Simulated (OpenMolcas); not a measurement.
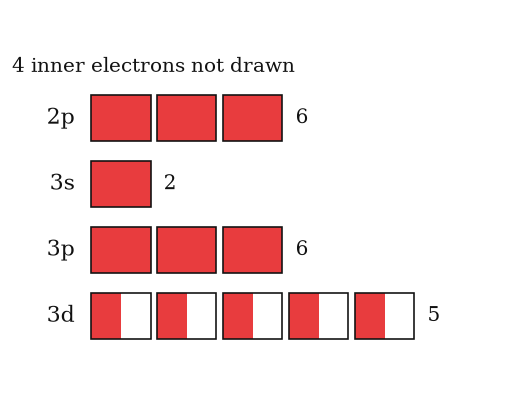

The outer shells of the leading configuration of the lowest level: a box for each of the 2l + 1 orbitals, shaded by the share of the shell that is filled, with the electron count at the right.

Multiconfigurational calculation for Mn²⁺ (part 1 of 2)

System: Mn²⁺, among 3 point charges of −3 e at 2.03 Å, trigonal planar (D3h), whose field is part of the energies.
Method: state-averaged CASSCF, active space 5 electrons in the shell 3d, basis ANO-RCC-VDZP, DKH2 scalar Hamiltonian, spin-orbit coupling by RASSI with atomic mean-field integrals (OpenMolcas).

## Summary

- outcome: converged
- energy of the lowest spin-free term: −1161.34106 hartree
- energy of the lowest spin-orbit level: −1161.34113 hartree
- largest spread among components of a term: 0.0 cm⁻¹
- hardware: 1 thread of Arm Neoverse V1, 24 GiB of memory available, shared host
- wall time: 26 s

## Remarks

Without dynamic correlation the splittings between terms come out too large, often by 20 to 50 %. Caveats: point charges lack covalency, field too small at true ligand charges; small active space favours high spin, ground spin may be wrong.

## Input
```
&GATEWAY
Coord
1

Mn 0.0 0.0 0.0
Basis=ANO-RCC-VDZP
Group=NoSym
NoMove
AngMom=0.0 0.0 0.0
AMFI
XField
3 Angstrom 0
2.030000 0.000000 0.000000 -3.000000
-1.015000 1.758032 0.000000 -3.000000
-1.015000 -1.758032 0.000000 -3.000000
&SEWARD
&RASSCF
FileOrb=start.orb
Symmetry=1
Spin=6
nActEl=5 0 0
Inactive=9
Ras2=5
CIRoot=1 1 1
SDav=1
CIMx=300
Iter=120 100
PrWF=0.3
OrbListing=Nothing
MaxOrb=0
>>> COPY $Project.JobIph JOB001
&RASSCF
FileOrb=start.orb
Symmetry=1
Spin=4
nActEl=5 0 0
Inactive=9
Ras2=5
CIRoot=24 24 1
SDav=24
CIMx=300
Iter=120 100
PrWF=0.3
OrbListing=Nothing
MaxOrb=0
>>> COPY $Project.JobIph JOB002
&RASSCF
FileOrb=start.orb
Symmetry=1
Spin=2
nActEl=5 0 0
Inactive=9
Ras2=5
CIRoot=75 75 1
SDav=75
CIMx=300
Iter=120 100
PrWF=0.3
OrbListing=Nothing
MaxOrb=0
>>> COPY $Project.JobIph JOB003
&RASSI
NrOfJobIphs=3 1 24 75
1
1 2 3 4 5 6 7 8 9 10 11 12 13 14 15 16 17 18 19 20 21 22 23 24
1 2 3 4 5 6 7 8 9 10 11 12 13 14 15 16 17 18 19 20 21 22 23 24 25 26 27
28 29 30 31 32 33 34 35 36 37 38 39 40 41 42 43 44 45 46 47 48 49 50 51
52 53 54 55 56 57 58 59 60 61 62 63 64 65 66 67 68 69 70 71 72 73 74 75
IphNames
JOB001
JOB002
JOB003
EJob
SpinOrbit
DIPRint=1.0
SOCoupling=1000.0
Subsets=2
Property=9
'ANGMOM' 1 'ANGMOM' 2 'ANGMOM' 3 'MLTPL  1' 1 'MLTPL  1' 2 'MLTPL  1' 3
'AMFI' 1 'AMFI' 2 'AMFI' 3
SOProperty=3
'ANGMOM' 1 'ANGMOM' 2 'ANGMOM' 3
```

The file start.orb holds starting orbitals from an earlier step. A driver script formed the levels outside the program, from RASSI's spin-orbit matrix and the active-space energies, averaged over the components of each term or state.

Run as:
```bash
OMP_NUM_THREADS=1 MOLCAS_MEM=1689 MOLCAS_PROJECT=a pymolcas a.inp > a.log  # once for each step of the input, in one work folder
```

## Log (extracts)
```
--- SEWARD ---
Basis set label: MN.ANO-RCC...5S4P2D1F.

      Electronic valence basis set:
      ------------------
      Associated Effective Charge  25.000000 au
      Associated Actual Charge     25.000000 au
      Nuclear Model: Point charge

      Shell  nPrim  nBasis  Cartesian Spherical Contaminant
         s      21       5        X
         p      15       4        X
         d      10       2                 X
         f       6       1                 X
                  Relativistic Douglas-Kroll-Hess integrals:
                    - DKH order of Hamiltonian: 2
                    - DKH order of Properties : 0
                  Atomic mean-field integrals
--- RASSCF ---
Wave function specifications:
      -----------------------------

      Number of closed shell electrons          18
      Number of electrons in active shells       5
      Max number of holes in RAS1 space          0
      Max nr of electrons in RAS3 space          0
      Number of inactive orbitals                9
      Number of active orbitals                  5
      Number of secondary orbitals              20
      Spin quantum number                      2.5
      State symmetry                             1
Orbital specifications:
      -----------------------

      Symmetry species                           1
                                                 a
      Frozen orbitals                            0
      Inactive orbitals                          9
      Active orbitals                            5
      RAS1 orbitals                              0
      RAS2 orbitals                              5
      RAS3 orbitals                              0
      Secondary orbitals                        20
      Deleted orbitals                           0
      Number of basis functions                 34
      Number of CSFs                             1
      Number of root(s) required                 1
      Iter CI   SX   CI       RASSCF       Energy    max ROT     max BLB   max BLB  Level Ln srch  Step   QN
          iter iter root      energy       change     param      element    value   shift minimum  type update
 Nr of preliminary CI iterations:   1
      Total energies have been shifted. Add                -1000.00 au
        1   1    8    1  -161.27521130    0.00E+00   1.15E-01*  14  27 1  1.37E-01*  0.38   0.00    SX    NO
        2   1    8    1  -161.32601765   -5.08E-02* -7.90E-02    9  22 1  8.79E-02*  0.46   0.00    SX    NO
        3   1    8    1  -161.33621204   -1.02E-02*  3.18E-02    7  20 1 -3.79E-02*  0.40   0.00    SX    NO
        4   1    8    1  -161.33915945   -2.95E-03* -2.75E-02   12  25 1 -1.70E-02*  0.42   0.00    SX    NO
        5   1    8    1  -161.34022332   -1.06E-03*  3.22E-02    8  21 1 -1.12E-02*  0.41   1.37    QN   YES
        6   1    7    1  -161.34092558   -7.02E-04*  1.66E-02    9  22 1 -7.32E-03*  0.41   1.54    LS   YES
        7   1    7    1  -161.34102152   -9.59E-05*  2.00E-03    9  22 1 -5.91E-03*  0.40   1.04    QN   YES
        8   1    7    1  -161.34105788   -3.64E-05*  1.62E-03    9  22 1 -7.73E-04*  0.41   1.36    QN   YES
        9   1    6    1  -161.34106324   -5.36E-06*  5.93E-04    8  21 1  3.94E-04*  0.41   1.16    QN   YES
       10   1    6    1  -161.34106357   -3.38E-07*  1.90E-04    9  22 1  1.22E-04*  0.41   1.23    QN   YES
       11   1    5    1  -161.34106360   -2.78E-08* -3.31E-05   14  20 1 -1.70E-05   0.41   1.15    QN   YES
       12   1    4    1  -161.34106360   -1.48E-09  -4.42E-06    8  21 1 -6.91E-06   0.41   1.18    QN   YES
      Convergence after 12 iterations
       13   1    4    1  -161.34106360   -7.75E-11  -4.42E-06    9  22 1 -1.74E-06   0.41   1.18    QN   YES
      Natural orbitals and occupation numbers for root  1
      sym 1:   1.000000   1.000000   1.000000   1.000000   1.000000
::    RASSCF root number  1 Total energy:  -1161.34106360
--- RASSCF ---
Wave function specifications:
      -----------------------------

      Number of closed shell electrons          18
      Number of electrons in active shells       5
      Max number of holes in RAS1 space          0
      Max nr of electrons in RAS3 space          0
      Number of inactive orbitals                9
      Number of active orbitals                  5
      Number of secondary orbitals              20
      Spin quantum number                      1.5
      State symmetry                             1
Orbital specifications:
      -----------------------

      Symmetry species                           1
                                                 a
      Frozen orbitals                            0
      Inactive orbitals                          9
      Active orbitals                            5
      RAS1 orbitals                              0
      RAS2 orbitals                              5
      RAS3 orbitals                              0
      Secondary orbitals                        20
      Deleted orbitals                           0
      Number of basis functions                 34
      Number of CSFs                            24
      Number of root(s) required                24
      Iter CI   SX   CI       RASSCF       Energy    max ROT     max BLB   max BLB  Level Ln srch  Step   QN
          iter iter root      energy       change     param      element    value   shift minimum  type update
 Nr of preliminary CI iterations:   1
      Total energies have been shifted. Add                -1000.00 au
        1   1    8    0  -161.16051684    0.00E+00  -1.70E-02   10  23 1 -2.63E-02*  0.39   0.00    SX    NO
        2   1    8    0  -161.16207482   -1.56E-03* -6.19E-03    7  22 1 -2.65E-02*  0.36   0.00    SX    NO
        3   1    8    0  -161.16231938   -2.45E-04*  3.57E-03    8  21 1  7.70E-03*  0.37   0.00    SX    NO
        4   1    7    0  -161.16237778   -5.84E-05* -1.87E-03    7  22 1 -6.29E-03*  0.36   0.00    SX    NO
        5   1    7    0  -161.16239420   -1.64E-05* -6.41E-04    9  20 1  3.00E-03*  0.37   0.65    QN   YES
        6   1    6    0  -161.16240149   -7.28E-06*  1.55E-04   14  17 1  1.16E-04*  0.37   1.03    QN   YES
        7   1    6    0  -161.16240160   -1.16E-07*  1.21E-04   12  15 1  6.24E-05   0.37   1.78    LS   YES
        8   1    6    0  -161.16240163   -2.76E-08*  9.39E-05   12  15 1  4.86E-05   0.37   1.00    QN   YES
        9   1    5    0  -161.16240164   -1.05E-08* -7.85E-05   12  15 1  2.21E-05   0.37   1.53    QN   YES
       10   1    4    0  -161.16240164   -2.84E-09  -1.62E-05    7  22 1  1.05E-05   0.37   1.18    QN   YES
      Convergence after 10 iterations
       11   1    4    0  -161.16240164   -2.32E-10  -1.62E-05   13  26 1 -3.04E-06   0.37   1.18    QN   YES
      Natural orbitals and occupation numbers for root  1
      sym 1:   0.105056   1.000000   1.894944   1.000000   1.000000
      Natural orbitals and occupation numbers for root  2
      sym 1:   0.105057   1.000000   1.894945   1.000000   0.999997
      Natural orbitals and occupation numbers for root  3
      sym 1:   0.616233   1.383767   1.000000   1.383767   0.616233
::    RASSCF root number  1 Total energy:  -1161.24723420
::    RASSCF root number  2 Total energy:  -1161.24723420
::    RASSCF root number  3 Total energy:  -1161.22619781
::    RASSCF root number  4 Total energy:  -1161.22578116
::    RASSCF root number  5 Total energy:  -1161.22127068
::    RASSCF root number  6 Total energy:  -1161.22127068
::    RASSCF root number  7 Total energy:  -1161.21542042
::    RASSCF root number  8 Total energy:  -1161.21542042
::    RASSCF root number  9 Total energy:  -1161.20861885
::    RASSCF root number 10 Total energy:  -1161.19879387
::    RASSCF root number 11 Total energy:  -1161.19879387
::    RASSCF root number 12 Total energy:  -1161.18232558
::    RASSCF root number 13 Total energy:  -1161.18232558
::    RASSCF root number 14 Total energy:  -1161.17582555
::    RASSCF root number 15 Total energy:  -1161.16991100
::    RASSCF root number 16 Total energy:  -1161.13557687
::    RASSCF root number 17 Total energy:  -1161.13557686
::    RASSCF root number 18 Total energy:  -1161.10247041
::    RASSCF root number 19 Total energy:  -1161.07727440
::    RASSCF root number 20 Total energy:  -1161.07727440
::    RASSCF root number 21 Total energy:  -1161.07326559
::    RASSCF root number 22 Total energy:  -1161.07310215
::    RASSCF root number 23 Total energy:  -1161.04333747
::    RASSCF root number 24 Total energy:  -1161.04333746
--- RASSCF ---
Wave function specifications:
      -----------------------------

      Number of closed shell electrons          18
      Number of electrons in active shells       5
      Max number of holes in RAS1 space          0
      Max nr of electrons in RAS3 space          0
      Number of inactive orbitals                9
      Number of active orbitals                  5
      Number of secondary orbitals              20
      Spin quantum number                      0.5
      State symmetry                             1
Orbital specifications:
      -----------------------

      Symmetry species                           1
                                                 a
      Frozen orbitals                            0
      Inactive orbitals                          9
      Active orbitals                            5
      RAS1 orbitals                              0
      RAS2 orbitals                              5
      RAS3 orbitals                              0
      Secondary orbitals                        20
      Deleted orbitals                           0
      Number of basis functions                 34
      Number of CSFs                            75
      Number of root(s) required                75
      Iter CI   SX   CI       RASSCF       Energy    max ROT     max BLB   max BLB  Level Ln srch  Step   QN
          iter iter root      energy       change     param      element    value   shift minimum  type update
 Nr of preliminary CI iterations:   1
      Total energies have been shifted. Add                -1000.00 au
        1   1    9    0  -161.05633416    0.00E+00   9.33E-03   10  23 1 -1.08E-02*  0.35   0.00    SX    NO
        2   1    8    0  -161.05687815   -5.44E-04* -3.79E-03    7  22 1 -1.65E-02*  0.34   0.00    SX    NO
        3   1    8    0  -161.05697104   -9.29E-05* -2.25E-03    9  20 1  5.66E-03*  0.35   0.00    SX    NO
        4   1    8    0  -161.05699700   -2.60E-05* -1.38E-03    7  22 1 -4.58E-03*  0.34   0.00    SX    NO
        5   1    7    0  -161.05700557   -8.57E-06* -4.48E-04    7  22 1  2.44E-03*  0.34   0.63    QN   YES
        6   1    6    0  -161.05701032   -4.75E-06* -7.30E-05   10  18 1 -5.69E-05   0.34   1.02    QN   YES
        7   1    6    0  -161.05701036   -4.10E-08* -7.44E-05   12  15 1  2.47E-05   0.34   1.75    QN   YES
        8   1    4    0  -161.05701038   -1.12E-08*  1.60E-05   12  15 1  7.36E-06   0.34   1.04    QN   YES
        9   1    4    0  -161.05701038   -2.91E-10  -1.29E-05    7  22 1  3.45E-06   0.34   1.74    QN   YES
      Convergence after  9 iterations
       10   1    4    0  -161.05701038   -9.05E-11  -1.29E-05   11  24 1 -3.84E-07   0.34   1.74    QN   YES
      Natural orbitals and occupation numbers for root  1
      sym 1:   0.614168   1.003079   1.771664   0.996907   0.614183
      Natural orbitals and occupation numbers for root  2
      sym 1:   0.614182   0.996907   1.771664   1.003079   0.614168
      Natural orbitals and occupation numbers for root  3
      sym 1:   0.496507   1.419315   1.689767   0.877079   0.517332
::    RASSCF root number  1 Total energy:  -1161.17284870
::    RASSCF root number  2 Total energy:  -1161.17284870
::    RASSCF root number  3 Total energy:  -1161.16621264
::    RASSCF root number  4 Total energy:  -1161.16621264
::    RASSCF root number  5 Total energy:  -1161.16346738
::    RASSCF root number  6 Total energy:  -1161.16111660
::    RASSCF root number  7 Total energy:  -1161.16096587
::    RASSCF root number  8 Total energy:  -1161.15870674
::    RASSCF root number  9 Total energy:  -1161.15870674
::    RASSCF root number 10 Total energy:  -1161.15698908
::    RASSCF root number 11 Total energy:  -1161.15698908
::    RASSCF root number 12 Total energy:  -1161.15662370
::    RASSCF root number 13 Total energy:  -1161.15662369
::    RASSCF root number 14 Total energy:  -1161.15592055
::    RASSCF root number 15 Total energy:  -1161.15020948
::    RASSCF root number 16 Total energy:  -1161.15020948
::    RASSCF root number 17 Total energy:  -1161.14328561
::    RASSCF root number 18 Total energy:  -1161.14313613
::    RASSCF root number 19 Total energy:  -1161.14290885
::    RASSCF root number 20 Total energy:  -1161.14141875
::    RASSCF root number 21 Total energy:  -1161.14135942
::    RASSCF root number 22 Total energy:  -1161.13810835
::    RASSCF root number 23 Total energy:  -1161.13810835
::    RASSCF root number 24 Total energy:  -1161.13335704
::    RASSCF root number 25 Total energy:  -1161.13323715
::    RASSCF root number 26 Total energy:  -1161.13101533
::    RASSCF root number 27 Total energy:  -1161.13101533
::    RASSCF root number 28 Total energy:  -1161.12256861
::    RASSCF root number 29 Total energy:  -1161.12256861
::    RASSCF root number 30 Total energy:  -1161.11568610
```

(Continued in part 2.)
